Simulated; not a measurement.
# The (211) face of fcc Pb (16-atom slab): surface electronic structure

Aim: the bands that angle-resolved photoemission would see on the (211) face of fcc Pb (16-atom slab), and the vacuum level. Spin–orbit coupling is left out of the bands unless a step names it.

Program: an electronic-structure code. Level of theory: DFT, PBEsol, plane-wave PAW, default files, scalar-relativistic. Results are calculated unless marked as measured.

### 1. Set-up

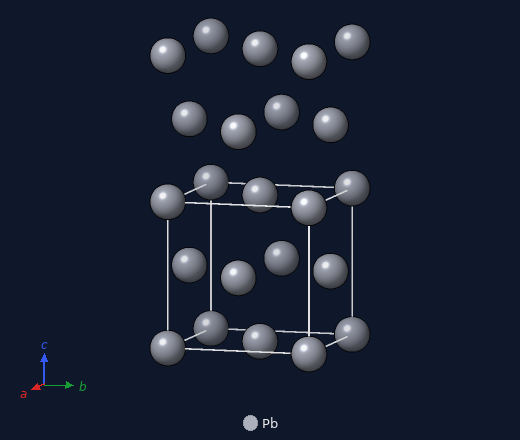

The starting structure, seen slightly off an axis (lead light grey). 1×1×2 cells are drawn. This picture shows the conventional cell, with its axes. Some periodic images of atoms are drawn too.

### 2. The crystal that the slab is cut from

The crystal itself, as given and without relaxation, is the reference for what the surface changes.

Input file input.yaml:

```yaml
crystal:
  lattice:
    - [0.0, 2.47502, 2.47502]
    - [2.47502, 0.0, 2.47502]
    - [2.47502, 2.47502, 0.0]
  atoms:
    - { symbol: Pb, position: [0.0, 0.0, 0.0] }
kpoints:
  mp_grid: { grid: [8, 8, 8] }
scf:
  occupations: { method: fermi_dirac, width: 0.05 }
  n_extra_bands: 4
hamiltonian:
  xc: pbesol
  pseudopotentials: { kind: paw }
output:
  forces: true
  stress: true
```

Launch:

```bash
> dft run input.yaml --threads 4 --pin off --max-ram 12288MiB --backend cpu --events-out ev --progress --plain --runs-dir out
```

Numbers of over 12 decimals in the logs are rounded to 6 here.

What it wrote:

```text
scf.n_extra_bands = 4 over 7 filled bands (N_el = 14.0): the run solves 11 bands
Engine: dft, aarch64-unknown-linux-gnu
Pseudopotentials: kind: paw
Pseudopotential: Pb, paw, valence charge 14, recommended cutoff 420 eV (normal), Pb.paw
Functional definition: PBEsol
  exchange = pbesol_x
  correlation = pbesol_c
Crystal: 1 atoms, lattice volume = 30.323 Å³
Basis set: ecut = 420 eV, 609 PW (Γ), exchange–correlation on 48×48×48 points (8 copies of the dense FFT grid, shifted against one another)
Bands: 11, of which v1, the nominal top of the filled ones, is band 7 counted from 1 (6 counted from 0)
Symmetry: 48 space group operations
Space group: Fm-3m (ITA 225), of the structure as read, at distance tolerance 3.1e-5 Å
k-points: 29 of 512
Non-local potential: Pb, projectors of the file, l = 0: 2, l = 1: 2, l = 2: 2, l = 3: 2
PAW form: soft (Blöchl's): semilocal exchange-correlation on the pseudo side does not see the compensation charge
PAW frozen core: Pb, regenerated for the run's functional, and the local potential with it (the file was generated under x = pbe(κ = 0.804, μ = 0.219515), c = pbe(β = 0.066725))
PAW one-centre angular grid: Pb, 590 points (default); XC on 64 Gauss nodes
Initial density: superposition of atomic densities (neutral atoms: chi_scale 0, normalization atom), corrected by the library's trained network
Initial wavefunctions: pseudopotential atomic-orbital guess
Functional: x = pbesol(κ = 0.804, μ = 0.123457), c = pbesol(β = 0.046)
SCF iter   1: F=—  HF=-11754.960522 eV  |F-HF|=—  |Δ(HF+E_count)|=         —  Δρ=2.16e-3  dr2=9.14e-4  ethr=1.77e-3  ⟨swp⟩=5.9  Hψ=2116  notcnv=0
preconditioner: auto → none  [insulator: Δε(μ)=0.269 eV  Ē_g=19.864 eV  σ=0.050 eV  W_gap=0.87  n_scr=8 (ndim 8)  ℏωp=25.2 eV  f_vac=0.000  D(μ)=0.25/eV (n_scr^D=0)  ε∞_Penn≈2.6]
SCF iter   2: F=—  HF=-11754.959796 eV  |F-HF|=—  |Δ(HF+E_count)|=   7.26e-4  Δρ=7.25e-4  dr2=8.30e-5  ethr=6.53e-6  ⟨swp⟩=2.9  Hψ=781  notcnv=0  defer=2
SCF iter   3: F=—  HF=-11754.959800 eV  |F-HF|=—  |Δ(HF+E_count)|=   3.40e-6  Δρ=8.02e-5  dr2=1.89e-6  ethr=5.93e-7  ⟨swp⟩=2.3  Hψ=513  notcnv=0  defer=2
SCF iter   4: F=—  HF=-11754.959801 eV  |F-HF|=—  |Δ(HF+E_count)|=   1.05e-6  Δρ=9.04e-5  dr2=2.22e-6  ethr=1.35e-8  ⟨swp⟩=2.0  Hψ=512  notcnv=0  defer=2
iter 5 did not close the SCF: its close was put off for the readings that it lacked (scf_convergence_deferred on its scf_iter line)
SCF iter   5: F=-11754.959799 eV  HF=-11754.959799 eV  |F-HF|=1.61e-8  |Δ(HF+E_count)|=   1.23e-6  Δρ=6.86e-6  dr2=1.29e-8  ethr=1.35e-8  ⟨swp⟩=2.0  Hψ=494  notcnv=0  defer=2
SCF iter   6: F=-11754.959799 eV  HF=-11754.959799 eV  |F-HF|=2.33e-10  |Δ(HF+E_count)|=   6.30e-9  Δρ=1.02e-6  dr2=1.75e-10  ethr=9.21e-11  ⟨swp⟩=2.1  Hψ=1013  notcnv=0
SCF 1 converged in 6 iterations: F = -11754.959799 eV  dr2 = 1.75e-10
  greatest PAW one-centre occupation: 0.978 electrons in one spin orbital (limit 2), on the Pb atom at site 0 (counted from 0), in its partial waves of l = 2
SCF converged after 6 iterations
Free energy (F): -11754.959799 eV
Harris-Foulkes:  -11754.959799 eV  (|F-HF|=2.33e-10)
Internal energy: -11754.957236 eV  (E = F + TS)
E sigma→0 (E₀):  -11754.958518 eV
Entropy (-TS):   -0.002563 eV (-2.563 meV/atom)
Fermi energy:    10.741514 eV
--- Per-component energies (eV) ---
  E_band       = -38.476562
  E_kinetic    = 289.125545
  E_local      = -1016.940191  (includes V_loc(G=0)·N_el)
  E_nonlocal   = 351.599630
  E_hartree    = 402.891334
  E_xc         = -219.165835
  E_vxc        = -132.937087  (∫ρ·V_xc dr)
  E_paw        = -10255.470130  (= ΣΔE_a)
  E_vpaw       = -335.107646  (= ΣTr[D̂ρ^β])
  E_aug_tail   = 0.000049  (compensation charges beyond the density's cutoff)
  E_ewald      = -1307.059754
  E_core_change = 0.062117  (= ΣΔE_core)
  E_smearing   = -0.002563  (= −TS)
  E_closure    = -0.000000  (closes the sum)
  Σ components = -11754.959799   (vs F -11754.959799, Δ=0.00e0)
--- Forces (eV/Å), atoms counted from 1 ---
  atom   1  Pb    -0.00000000    -0.00000000     0.00000000
  max |Σ_I F_I| component: 1.40e-31 eV/Å
--- Stress (GPa, compression-positive) ---
       -0.274759       0.000000       0.000000
        0.000000      -0.274759       0.000000
       -0.000000       0.000000      -0.274759
  P = ⅓ Tr σ = -0.2748 GPa (-2.748 kbar)
```

Wall time 0.4 s (4 threads of Arm Neoverse V1, shared host); peak memory 0.27 GiB.

Numbers from this step:

* free energy: -11754.9598 eV
* energy at zero smearing: -11754.9585 eV
* smearing term TS: 0.002563 eV
* Fermi energy: 10.74 eV
* symmetry operations: 48
* pressure: -0.2748 GPa

The run ends at a pressure of -0.27 GPa.

### 3. Relaxing the atoms

System of this step: Pb. The cell holds 16 atoms: 16 Pb. Its edges and angles: a = 3.500 Å, b = 11.069 Å, c = 29.156 Å, α = 90.0°, β = 90.0°, γ = 129.2°. It derives from Pb. How the cell was made: stoichiometric; both faces alike. Regions: L1, 1 atom (1 Pb); L2, 1 atom (1 Pb); L3, 1 atom (1 Pb); mid, 4 atoms (4 Pb); rest, 9 atoms (9 Pb). Vacuum lies along c.

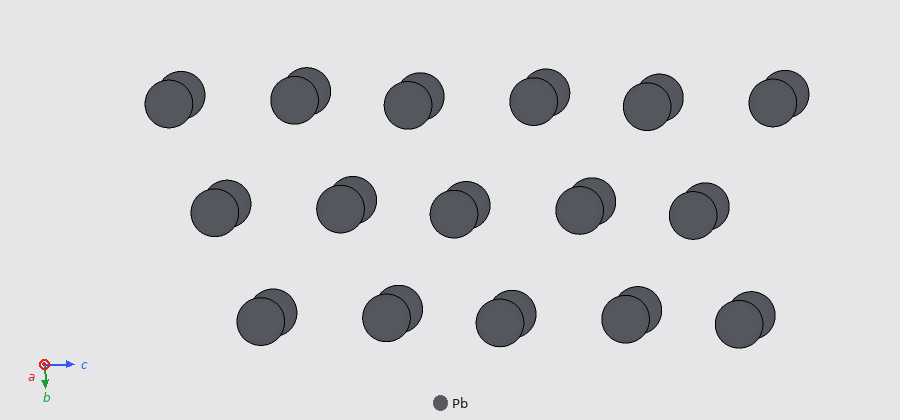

The cell of this step (lead dark grey). 2×1×1 cells are drawn.

The cut or typed positions aren't at rest, and spectra shift with geometry, so the relaxation comes first. 6 atoms are held to stand for the bulk.

Input file input.yaml:

```yaml
crystal:
  lattice:
    - [3.5002068511, 0.0, 0.0]
    - [-7.0004137023, 8.5737207795, 0.0]
    - [0.0, 0.0, 29.156340258]
  atoms:
    - { symbol: Pb, position: [0.041666667, 0.020833333, 0.759914998] }
    - { symbol: Pb, position: [0.875, 0.6875, 0.725259665] }
    - { symbol: Pb, position: [0.708333333, 0.354166667, 0.690604332] }
    - { symbol: Pb, position: [0.541666667, 0.020833333, 0.655948999] }
    - { symbol: Pb, position: [0.375, 0.6875, 0.621293666] }
    - { symbol: Pb, position: [0.208333333, 0.354166667, 0.586638333] }
    - { symbol: Pb, position: [0.041666667, 0.020833333, 0.551983] }
    - { symbol: Pb, position: [0.875, 0.6875, 0.517327667] }
    - { symbol: Pb, position: [0.708333333, 0.354166667, 0.482672333] }
    - { symbol: Pb, position: [0.541666667, 0.020833333, 0.448017] }
    - { symbol: Pb, position: [0.375, 0.6875, 0.413361667] }
    - { symbol: Pb, position: [0.208333333, 0.354166667, 0.378706334] }
    - { symbol: Pb, position: [0.041666667, 0.020833333, 0.344051001] }
    - { symbol: Pb, position: [0.875, 0.6875, 0.309395668] }
    - { symbol: Pb, position: [0.708333333, 0.354166667, 0.274740335] }
    - { symbol: Pb, position: [0.541666667, 0.020833333, 0.240085002] }
kpoints:
  mp_grid: { grid: [12, 12, 1] }
scf:
  occupations: { method: fermi_dirac, width: 0.05 }
  n_extra_bands: 13
hamiltonian:
  xc: pbesol
  pseudopotentials: { kind: paw }
output:
  forces: true
  write_potential: true
  volumetric_format: []
relax:
  f_tol: 0.03
  max_steps: 45
  constraints: [{ sites: [5, 6, 7, 8, 9, 10] }]
```

What it wrote:

```text
[...]
Crystal: 16 atoms, lattice volume = 874.976 Å³
Basis set: ecut = 420 eV, 17119 PW (Γ), exchange–correlation on 48×150×400 points (8 copies of the dense FFT grid, shifted against one another)
Bands: 125, of which v1, the nominal top of the filled ones, is band 112 counted from 1 (111 counted from 0)
Symmetry: 4 space group operations
[...]
k-points: 49 of 144
[...]
SCF iter   1: F=—  HF=-188077.375661 eV  |F-HF|=—  |Δ(HF+E_count)|=         —  Δρ=1.73e-3  dr2=2.03e-1  ethr=1.77e-3  ⟨swp⟩=6.6  Hψ=23908  notcnv=0  defer=2
[...]
SCF iter   6: F=-188077.362580 eV  HF=-188077.362580 eV  |F-HF|=5.02e-8  |Δ(HF+E_count)|=   4.44e-7  Δρ=3.01e-6  dr2=1.15e-7  ethr=1.50e-9  ⟨swp⟩=9.9  Hψ=56897  notcnv=0
SCF 1 converged in 6 iterations: F = -188077.362580 eV  dr2 = 1.15e-7
[...]
relax step   1: F+E_penalty+E_count = -188077.36258031 eV  Δ(F+E_penalty+E_count) = +0.000e0 eV  max|allowed force component| = 5.501e-1 eV/Å  Δτ_max = 0.0000 Å  (6 SCF iters, dr2 threshold 2.25e-5 eV, accepted)
[...]
iter 1 solved again at ethr=1.38e-5 eV; its pass at ethr=3.10e-3 eV (dr2=3.10e-2 eV) is discarded
[...]
SCF iter   5: F=-188077.548482 eV  HF=-188077.548485 eV  |F-HF|=3.39e-6  |Δ(HF+E_count)|=   5.12e-6  Δρ=1.55e-5  dr2=4.73e-6  ethr=8.44e-9  ⟨swp⟩=13.1  Hψ=67398  notcnv=0
SCF 2 converged in 5 iterations: F = -188077.548482 eV  dr2 = 4.73e-6
[...]
relax step   2: F+E_penalty+E_count = -188077.54848170 eV  Δ(F+E_penalty+E_count) = -1.859e-1 eV  max|allowed force component| = 1.549e-1 eV/Å  Δτ_max = 0.1963 Å  (5 SCF iters, dr2 threshold 1.89e-5 eV, accepted)
SCF iter   1: F=—  HF=-188077.567629 eV  |F-HF|=—  |Δ(HF+E_count)|=         —  Δρ=9.24e-4  dr2=9.06e-3  ethr=5.97e-5  ⟨swp⟩=5.9  Hψ=18319  notcnv=0  defer=95
[...]
SCF iter   6: F=-188077.566062 eV  HF=-188077.566062 eV  |F-HF|=6.08e-8  |Δ(HF+E_count)|=   1.04e-6  Δρ=2.82e-6  dr2=1.13e-7  ethr=6.70e-10  ⟨swp⟩=12.3  Hψ=63718  notcnv=0
SCF 3 converged in 6 iterations: F = -188077.566062 eV  dr2 = 1.13e-7
  Residual-converged pass: ⟨swp⟩=1.0  Hψ=6322  notcnv=0  max |occ|·‖R‖ = 7.1e-9 eV (tolerance 1.0e-8 eV)  dr2=1.13e-7  dr2_onsite=8.04e-9  max |Δocc| = 4.9e-11
relax step   3: F+E_penalty+E_count = -188077.56606203 eV  Δ(F+E_penalty+E_count) = -1.758e-2 eV  max|allowed force component| = 4.766e-2 eV/Å  Δτ_max = 0.1158 Å  (6 SCF iters, dr2 threshold 1.50e-6 eV, accepted)
SCF iter   1: F=—  HF=-188077.567522 eV  |F-HF|=—  |Δ(HF+E_count)|=         —  Δρ=1.30e-4  dr2=4.86e-4  ethr=1.03e-6  ⟨swp⟩=3.7  Hψ=15678  notcnv=0  defer=111
[...]
SCF iter   5: F=-188077.567184 eV  HF=-188077.567184 eV  |F-HF|=7.71e-9  |Δ(HF+E_count)|=   7.24e-8  Δρ=1.09e-6  dr2=1.57e-8  ethr=4.46e-11  ⟨swp⟩=10.5  Hψ=52004  notcnv=0
SCF 4 converged in 5 iterations: F = -188077.567184 eV  dr2 = 1.57e-8
relax step   4: F+E_penalty+E_count = -188077.56718371 eV  Δ(F+E_penalty+E_count) = -1.122e-3 eV  max|allowed force component| = 8.171e-3 eV/Å  Δτ_max = 0.0158 Å  (5 SCF iters, accepted)
NSCF: frozen V_eff on 49 k-points
the band table was solved once a step of the walk had ended and its energy, with any forces and stress, was formed, with the checks that follow a solve (26639 applications of the Hamiltonian). They found nothing against the state; the energy, forces and stress were not computed again (output.eigenvalues in the input reference)
WARN: The output density's exchange-correlation potential varies sharply where the density is thin. Do not read a vacuum level from v_tot or v_xc, or from such a field of the output density. On a cell that repeats whose density bears no net charge and no dipole along the vacuum's axis use v_es (v_loc + v_h of the components); under efield.dipole_correction with no amplitude use v_es + v_field, which holds any externa [...]
SCF converged after 5 iterations
Free energy (F): -188077.567184 eV
[...]
Internal energy: -188077.498530 eV  (E = F + TS)
E sigma→0 (E₀):  -188077.532857 eV
Entropy (-TS):   -0.068653 eV (-4.291 meV/atom)
Fermi energy:    4.287095 eV
[...]
--- Forces (eV/Å), atoms counted from 1 ---
  atom   1  Pb     0.00000000    -0.00528216     0.00173210
  atom   2  Pb    -0.00000000     0.00199741     0.00061691
  atom   3  Pb     0.00000000    -0.00817088     0.00097321
  atom   4  Pb    -0.00000000     0.00348093     0.00041341
  atom   5  Pb     0.00000000    -0.00101019    -0.00261467
  atom   6  Pb     0.00000000    -0.02007333     0.13749415
  atom   7  Pb     0.00000000    -0.06686455    -0.08270238
  atom   8  Pb    -0.00000000     0.04836456     0.05944776
  atom   9  Pb     0.00000000    -0.04836456    -0.05944776
  atom  10  Pb    -0.00000000     0.06686455     0.08270238
  atom  11  Pb    -0.00000000     0.02007333    -0.13749415
  atom  12  Pb    -0.00000000     0.00101019     0.00261467
  atom  13  Pb     0.00000000    -0.00348093    -0.00041341
  atom  14  Pb    -0.00000000     0.00817088    -0.00097321
  atom  15  Pb     0.00000000    -0.00199741    -0.00061691
  atom  16  Pb    -0.00000000     0.00528216    -0.00173210
  max |Σ_I F_I| component: 8.89e-18 eV/Å
--- Band table (eV; the first three rows and the last of 49) ---
  k-point 0: bands = [... 108 lower, 3.8347, 4.6492, 4.7793, 5.3147, 5.8020, 5.9223, 6.0608, 6.1272, ... 9 higher]
  k-point 1: bands = [... 108 lower, 3.8287, 4.5418, 4.8219, 5.3527, 5.6576, 5.8283, 6.0758, 6.2910, ... 9 higher]
  k-point 2: bands = [... 108 lower, 4.3533, 4.5799, 4.7576, 5.2324, 5.4847, 5.8417, 6.1465, 6.4403, ... 9 higher]
  k-point 48: bands = [... 108 lower, 2.7092, 2.7092, 2.7979, 2.7979, 3.3973, 3.3973, 4.0074, 4.0074, ... 9 higher]
--- Relaxed structure (4 steps of the walk, 4 accepted, 0 SCFs on fresh bases) ---
  F+E_penalty+E_count = -188077.56718371 eV   max|allowed force component| = 8.171e-3 eV/Å
  atoms:
    - { symbol: Pb, position: [0.018413, 0.00920658, 0.750184] }
    - { symbol: Pb, position: [0.886103, 0.693051, 0.721069] }
    - { symbol: Pb, position: [0.702524, 0.351262, 0.689107] }
    - { symbol: Pb, position: [0.543780, 0.021890, 0.654107] }
    - { symbol: Pb, position: [0.375403, 0.687701, 0.621384] }
    - { symbol: Pb, position: [0.208333, 0.354167, 0.586638] }
    - { symbol: Pb, position: [0.041667, 0.020833, 0.551983] }
    - { symbol: Pb, position: [0.875000, 0.687500, 0.517327667] }
    - { symbol: Pb, position: [0.708333, 0.354167, 0.482672] }
    - { symbol: Pb, position: [0.541667, 0.020833, 0.448017] }
    - { symbol: Pb, position: [0.375000, 0.687500, 0.413362] }
    - { symbol: Pb, position: [0.207930, 0.353965, 0.378616] }
    - { symbol: Pb, position: [0.039553, 0.019777, 0.345893] }
    - { symbol: Pb, position: [0.880809, 0.690405, 0.310893] }
    - { symbol: Pb, position: [0.697231, 0.348615, 0.278931] }
    - { symbol: Pb, position: [0.564920, 0.032460, 0.249816] }
```

Elapsed: 6.9 min, on 4 threads; peak memory 4.8 GiB; 27 min of CPU time.

Step by step:

| step | energy less that of the first step (eV) | largest force component (eV/Å) |
| --- | --- | --- |
| 1 | 0.0000 | 0.5501 |
| 2 | -0.1859 | 0.1549 |
| 3 | -0.2035 | 0.0477 |
| 4 | -0.2046 | 0.0082 |

The run keeps the 4 symmetry operations that it works with, so distortions that break them were not tested.

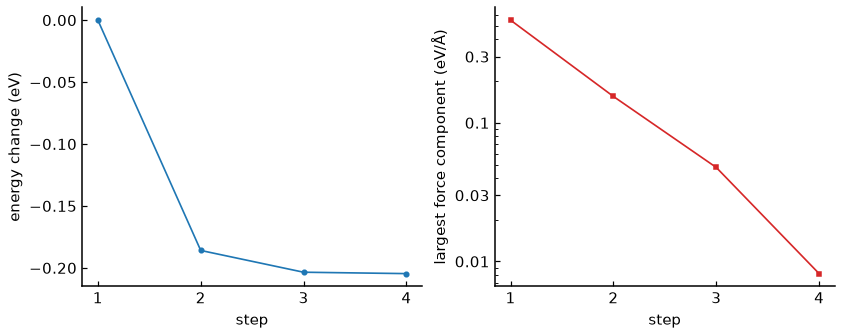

Energy and largest force along the relaxation.

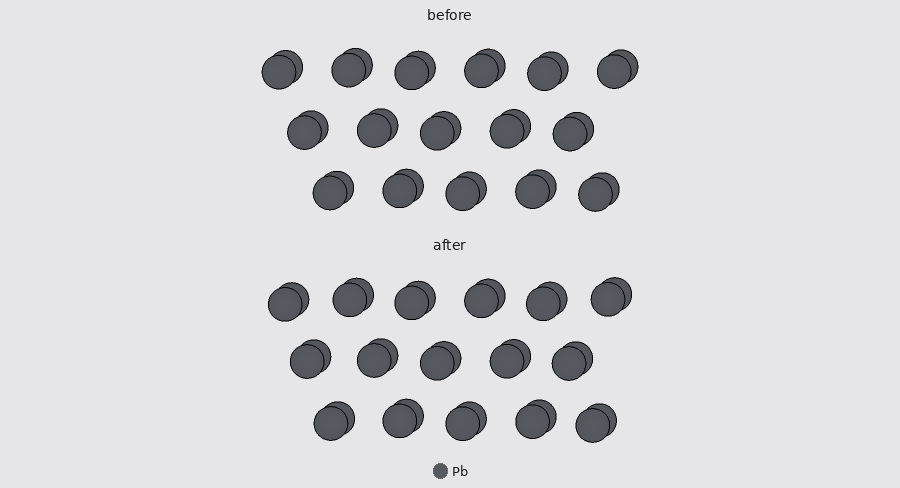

Before and after, at one scale.

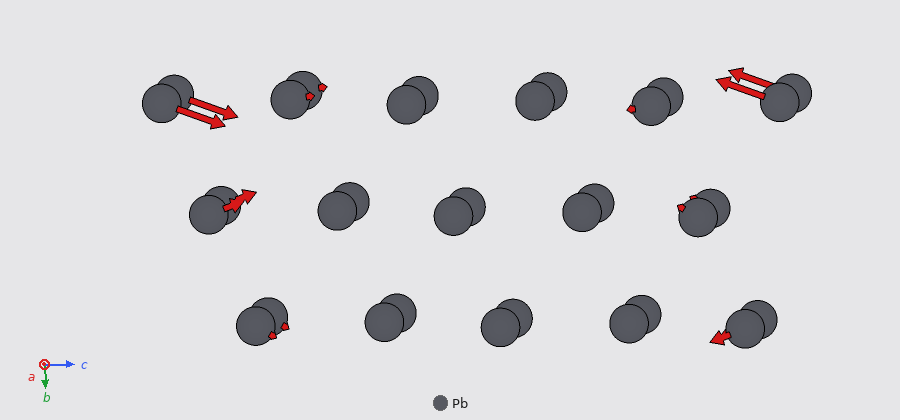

Displacements in the relaxation, exaggerated; the longest in the cell stands for 0.30 Å. 2×1×1 cells are drawn.

The atoms that moved most (Å):

| atom | dx | dy | dz | length |
| --- | --- | --- | --- | --- |
| Pb16 | 0.000 | 0.100 | 0.284 | 0.301 |
| Pb1 | 0.000 | -0.100 | -0.284 | 0.301 |
| Pb15 | 0.000 | -0.048 | 0.122 | 0.131 |
| Pb2 | 0.000 | 0.048 | -0.122 | 0.131 |
| Pb4 | 0.000 | 0.009 | -0.054 | 0.054 |
| Pb13 | 0.000 | -0.009 | 0.054 | 0.054 |
| Pb3 | 0.000 | -0.025 | -0.044 | 0.050 |
| Pb14 | 0.000 | 0.025 | 0.044 | 0.050 |

This step gave:

```yaml
free_energy: -188077.5672 eV
energy_at_zero_smearing: -188077.5329 eV
smearing_term_ts: 0.06865 eV
fermi_energy: 4.287 eV
symmetry_operations: 4
work_function_upper_face: 3.836 eV
work_function_lower_face: 3.836 eV
```

The relaxation ends 13 meV an atom lower, with a largest force component of 0.0082 eV/Å on the free atoms.

[end of part 1 of 3]

[Logs are printed without paths, hosts, clocks, repeated set-up lines and the standing remarks that a program may print on its own settings, such as how far it seeks lower states.]

[Hosts, paths, dates, database ids (printed as entryN), source tags and the programs' standing remarks are cut or masked in the printed files.]

[Maps of the electrostatic potential energy from the program leave out the sawtooth potential of an applied field or a dipole correction, so their vacuum need not be flat; work functions include it.]
